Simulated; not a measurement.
# Charge state 0 of V_Be (site 2) in BeH2 (Ibam), part 2 of 2

Aim: the structure, spin and electronic states of V_Be (site 2) in BeH2 (Ibam) with charge 0. The model is a cell of 72 host atoms with 1 Be taken out.

Plane-wave PAW DFT, PBEsol; relaxation and single points of a defect supercell.

So far: The starting structure; Geometry, PBEsol.

## (2) Geometry, PBEsol (continued)

Level of this step: plane-wave PAW DFT, PBEsol; relaxation of all atoms of a defect supercell.

Step by step (22 of 30):

```csv
step,energy less that of the first step (eV),largest force component (eV/Å)
1,0.0000,1.3329
2,-0.9077,0.6469
4,-2.0729,0.7996
5,-2.5979,1.2850
7,-3.7208,1.1218
8,-4.3357,0.8611
9,-4.6446,0.8672
11,-5.2566,0.6087
12,-5.4293,0.3034
13,-5.5145,0.1622
15,-5.5944,0.7093
16,-5.6336,0.6717
18,-5.7072,0.2198
19,-5.7191,0.0570
20,-5.7219,0.2064
22,-5.7193,0.1470
23,-5.7299,0.0396
24,-5.7318,0.1216
26,-5.7345,0.0351
27,-5.7359,0.0476
29,-5.7360,0.0413
30,-5.7366,0.0038
```

Relaxation steps 22, 29 were tried and not accepted.

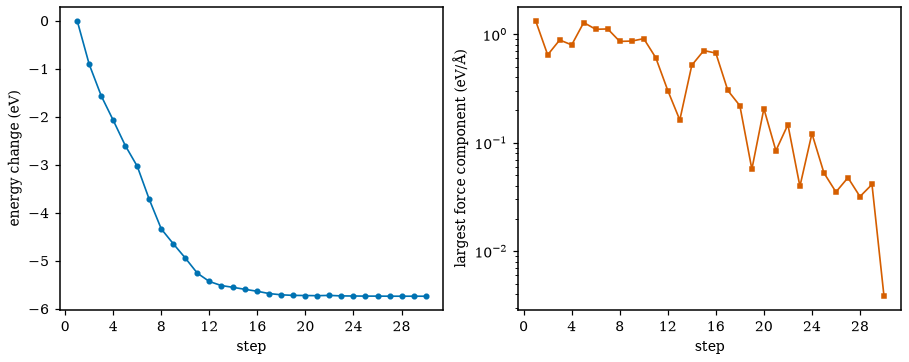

Energy and largest force along the relaxation.

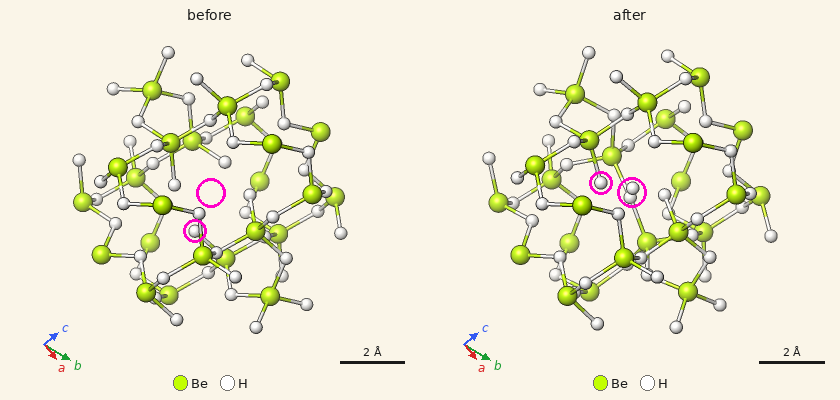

Before and after: the atoms that start within 5 Å of the centre. H32, which moves most, is ringed if it is among them. A ring with no atom in it marks the empty centre.

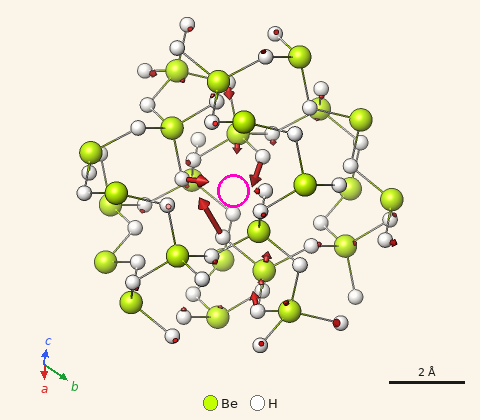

Displacements in the relaxation from the typed sites near the centre, scaled, the mean shift taken out; the longest in the cell stands for 2.22 Å. A ring marks the centre wherever it is empty.

The atoms that moved most (Å, from the sites as typed, ahead of the random displacement, the mean shift of all atoms taken out):

```csv
atom,dx,dy,dz,length
H32,0.178,1.728,-1.374,2.215
H27,-0.948,-0.384,0.714,1.248
H64,0.947,0.277,0.720,1.222
H57,0.176,0.162,-0.622,0.666
H31,-0.162,0.142,0.601,0.638
Be20,0.288,-0.089,-0.448,0.540
Be19,-0.278,-0.094,0.431,0.521
H29,-0.199,-0.259,-0.176,0.371
```

The largest force component ends at 0.0038 eV/Å, within the tolerance of 0.02 eV/Å. The energy fell by 5.74 eV, counted from the randomly displaced start.

The atoms nearest to the centre after the run:

```csv
atom,distance (Å)
H64,1.058
H27,1.171
H36,1.373
H32,1.386
Be20,2.135
Be19,2.144
Be12,2.518
Be9,2.528
```

## (3) Single point on the relaxed structure

Defect states can disperse in a cell of this size, so the energy is taken again at a 2×2×2 shifted mesh, on the relaxed structure. This run also reports how far each state near the gap is spread.

The sampling is now a 2×2×2 shifted mesh.

Input file q0.point/input.yaml:

```yaml
crystal:
  checkpoint: "../q0.relax.run"
  host: checkpoint
basis:
  ecutwfc: 420
  xc_grid: 2
hamiltonian:
  xc: pbesol
kpoints:
  mp_grid: { grid: [2, 2, 2], shift: [0.5, 0.5, 0.5] }
scf:
  occupations: { method: fermi_dirac, width: 0.01 }
  max_iter: 100
output:
  forces: true
  eigenvalues: true
  charged_corrections:
    epsilon: [3.63, 3.74, 3.59]
    static_epsilon: [4.37, 5.16, 5.26]
    defect_position: [0.125, 0.625, 0.875]
  eigenstates: { localisation: true }
  populations: true
  band_densities: [{ bands: [v1, v1] }, { bands: [c1, c1] }]
  write_density: true
  write_potential: true
  volumetric_format: npy
checkpoint:
  read: "../q0.relax.run"
  write: "../q0.point.run"
  compress: false
  write_wavefunctions: false
  write_every: 100000
```

On the command line:

```sh
dft run input.yaml --threads 4 --pin off --max-ram 7536MiB --backend cpu --events-out ev --progress --plain --runs-dir out
```

Numbers of over 12 decimals in the logs are rounded to 6 here.

The program printed:

```text
[...]
crystal.checkpoint: the structure is that of <dir>, a `relax` run, at its step 30: its result, under pbesol at a charge of 0 e; 71 atoms read, 0 with a starting moment; crystal.structure_sha256 for this input is
[...]
Crystal: 71 atoms, lattice volume = 527.207 Å³
Basis set: ecut = 420 eV, 10305 PW (Γ), exchange–correlation on 160×120×144 points (8 copies of the dense FFT grid, shifted against one another)
Bands: 118, of which v1, the nominal top of the filled ones, is band 47 counted from 1 (46 counted from 0)
Symmetry: 1 space group operations
[...]
k-points: 4 of 8 (time reversal used)
[...]
iter 1 solved again at ethr=1.51e-6 eV; its pass at ethr=3.10e-3 eV (dr2=1.42e-3 eV) is discarded
[...]
SCF iter   5: F=-2829.696024 eV  HF=-2829.696024 eV  |F-HF|=1.03e-8  |Δ(HF+E_count)|=   2.41e-7  Δρ=1.24e-6  dr2=1.18e-8  ethr=1.06e-10  ⟨swp⟩=11.0  Hψ=2660  notcnv=0
SCF 1 converged in 5 iterations: F = -2829.696024 eV  dr2 = 1.18e-8
[...]
SCF converged after 5 iterations
Free energy (F): -2829.696024 eV
[...]
Internal energy: -2829.696024 eV  (E = F + TS)
E sigma→0 (E₀):  -2829.696024 eV
Fermi energy:    1.573975 eV
[...]
--- Forces (eV/Å), atoms counted from 1 ---
  atom   1  Be    -0.00647136     0.01606556     0.01285890
  atom   2  Be    -0.01064836    -0.01534282     0.01599689
  [... 6 atoms left out ...]
  atom   9  Be    -0.01146650     0.01893979     0.00083377
  [... 2 atoms left out ...]
  atom  12  Be    -0.02212564     0.04756215    -0.00614880
  [... 6 atoms left out ...]
  atom  19  Be     0.01710944    -0.03045042    -0.01458818
  atom  20  Be    -0.00818240     0.02255637     0.04479962
  [... 6 atoms left out ...]
  atom  27  H     -0.00334907    -0.00887712     0.00404516
  [... 3 atoms left out ...]
  atom  31  H     -0.01525307     0.00846227    -0.02851192
  atom  32  H     -0.02896647    -0.01842058     0.01457309
  [... 3 atoms left out ...]
  atom  36  H      0.03658616    -0.00572228    -0.01135189
  [... 20 atoms left out ...]
  atom  57  H      0.00445981    -0.02461279     0.01831621
  [... 6 atoms left out ...]
  atom  64  H      0.00415461    -0.00936076    -0.00120198
  [... 7 atoms left out ...]
  max |Σ_I F_I| component: 1.13e-5 eV/Å
--- Band table (eV) ---
[...]
[... further k-points left out ...]
--- Löwdin populations: 71 sites ---
  site symbol       q [e]
     0     Be      0.5832
     1     Be      0.5665
  [... 6 atoms left out ...]
     8     Be      0.5743
  [... 2 atoms left out ...]
    11     Be      0.5731
  [... 6 atoms left out ...]
    18     Be      0.5527
    19     Be      0.5515
  [... 6 atoms left out ...]
    26      H      1.6289
  [... 3 atoms left out ...]
    30      H      1.5959
    31      H      1.3375
  [... 3 atoms left out ...]
    35      H      1.3483
  [... 20 atoms left out ...]
    56      H      1.5975
  [... 6 atoms left out ...]
    63      H      0.8884
  [... 7 atoms left out ...]
  spilling = 0.061635 (of n_electrons = 94.000000)
--- Band densities, each state counted as filled ---
  window                                       electrons  max residual (eV)  cut levels
  bands: [v1, v1]                               2.000000             1.1e-9           0
  bands: [c1, c1]                               2.000000             3.1e-4           0
```

Elapsed: 15 s, on 4 threads of Arm Neoverse V1, shared host; peak memory 1.5 GiB; 57 s of CPU time.

Under PBEsol at a 2×2×2 shifted mesh the largest force component on this structure is 0.09 eV/Å.

From eigenstates.tsv, first k-point; energies on the run's zero. The participation number counts the atoms that a state is spread over, of 71; bands count from 0.

```csv
spin,band,energy (eV),occupation,participation,largest share on,share
both,41,-1.708,2.00,41.9,H28,0.05
both,42,-1.663,2.00,42.8,H45,0.05
both,43,-1.590,2.00,40.0,H31,0.06
both,44,-1.415,2.00,47.1,H70,0.04
both,45,-1.169,2.00,50.8,H48,0.05
both,46,-0.961,2.00,6.6,H36,0.27
both,47,4.128,0.00,52.8,Be19,0.05
both,48,4.253,0.00,53.7,Be20,0.04
both,49,4.426,0.00,59.8,Be12,0.03
both,50,4.706,0.00,63.4,H51,0.03
both,51,4.805,0.00,59.1,Be4,0.03
```

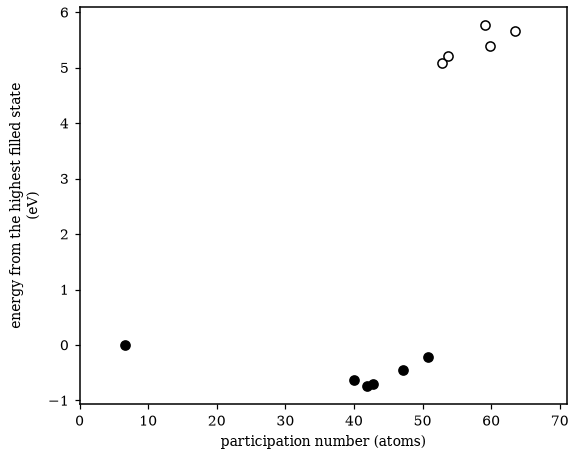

States next to the filling edge at the first k-point: energy against spread. Filled marks are occupied, open marks empty.

Under PBEsol at the first k-point of a 2×2×2 shifted mesh, the highest filled state is spread over 7 of 71 atoms, and the lowest empty one, 5.09 eV above it, is spread over 53 of 71 atoms.

Valence electrons by atom (Löwdin), nearest atoms first, with the excess over far atoms of the same element, which can also hold differences between inequivalent host sites (the log counts sites from 0):

```csv
atom,distance from the centre (Å),electrons,excess
H64,1.06,0.888,-0.696
H27,1.17,1.629,0.044
H36,1.37,1.348,-0.236
H32,1.39,1.337,-0.247
Be20,2.13,0.552,-0.025
Be19,2.14,0.553,-0.023
Be12,2.52,0.573,-0.003
Be9,2.53,0.574,-0.002
```

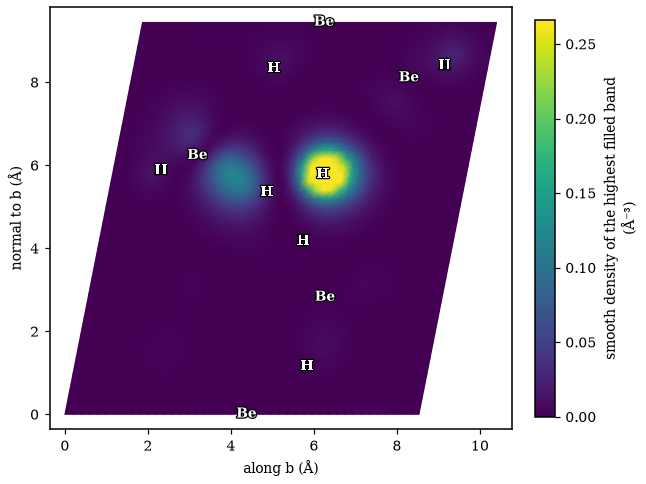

Smooth density of the highest filled band in the bc plane at fractional x = 0.125, through the centre, with atoms of Be and H within 0.45 Å of it.

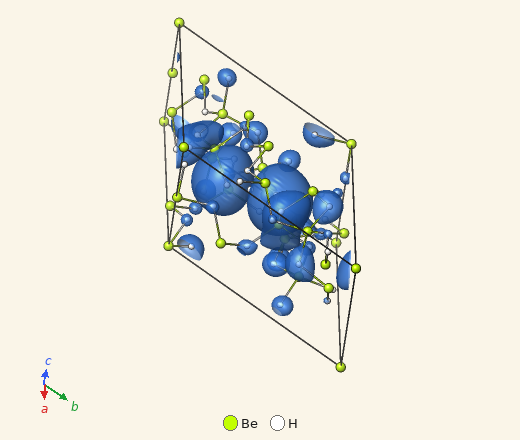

Surface of smooth density of the highest filled band = 0.0088 Å⁻³, which holds about 70 % of the integral of its size. Bonds to atoms that aren't drawn are left out.

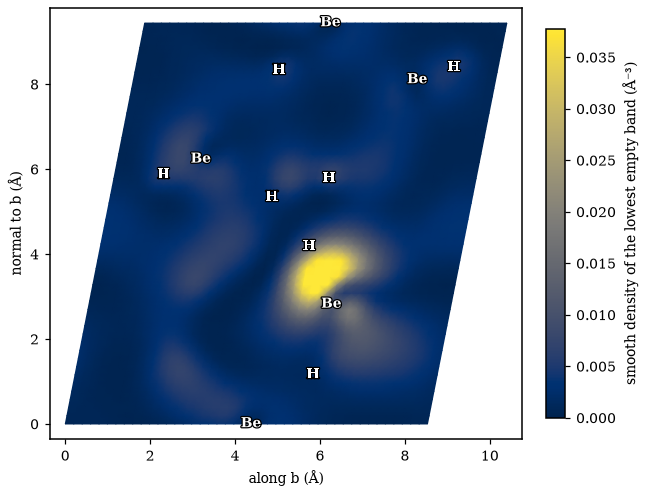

Smooth density of the lowest empty band in the bc plane at fractional x = 0.125, through the centre, with atoms of Be and H within 0.45 Å of it.

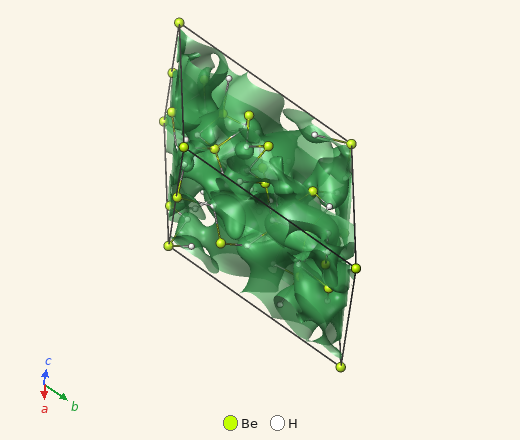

Surface of smooth density of the lowest empty band = 0.0035 Å⁻³, which holds about 70 % of the integral of its size. Bonds to atoms that aren't drawn are left out.

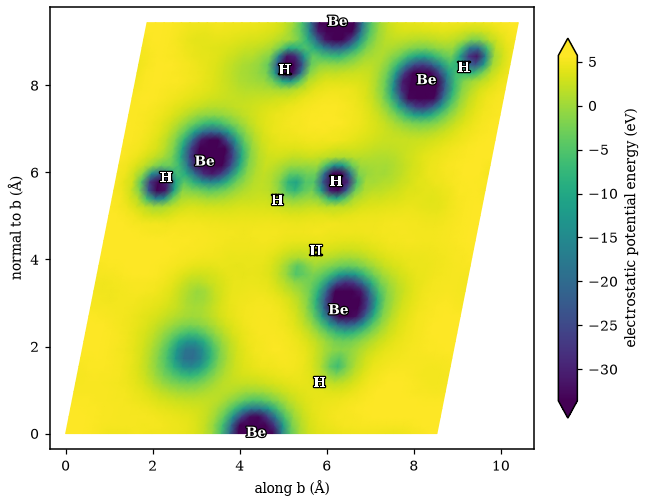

Electrostatic potential energy in the bc plane at fractional x = 0.125, through the centre, with atoms of Be and H within 0.45 Å of it. With pseudopotentials it is smooth inside the atoms' cores, unlike the true potential.

## (4) What came out

```yaml
charge: 0
total_moment: none, the run has no spin polarisation
energy_gained_in_the_first_finished_relaxation_of_this_state_as_set_up: 5.74 eV, from the randomly displaced start
largest_displacement_from_the_ideal_sites: 2.22 Å
atoms_nearest_to_the_centre: H 1.06, H 1.17, H 1.37, H 1.39, Be 2.13, Be 2.14 Å
highest_filled_state_at_the_first_k_point: spread over 7 of 71 atoms
lowest_empty_state_at_the_first_k_point: 5.09 eV above it, spread over 53 of 71 atoms
```

What this shows: At charge 0 the cell relaxes by 5.74 eV from its start (a figure that depends in part on that start) in its first finished relaxation; after the last one (PBEsol) atoms stand up to 2.22 Å from the ideal sites; at the first k-point the highest filled state is spread over 7 of 71 atoms and the lowest empty one lies 5.09 eV above it. The energy fell by 5.737 eV from the randomly displaced start; against the sites as typed, H32 ends farthest off, by 2.22 Å, once the mean shift is taken out. What this leaves open: the images are only 8.0 Å apart; PBEsol makes the gap too small and tends to spread out bound carriers.

[Logs are printed without paths, hosts, clocks, repeated set-up lines and the standing remarks that a program may print on its own settings, such as how far it seeks lower states.]

[Hosts, paths, dates, database ids (printed as entryN), source tags and the programs' standing remarks are cut or masked in the printed files.]

[A defect's name tells the site on which it was built; relaxed atoms can leave that site.]

[For some hosts the program warned that the k-mesh of the response run may be too coarse for force constants and the static dielectric constant; such warnings are not shown here.]
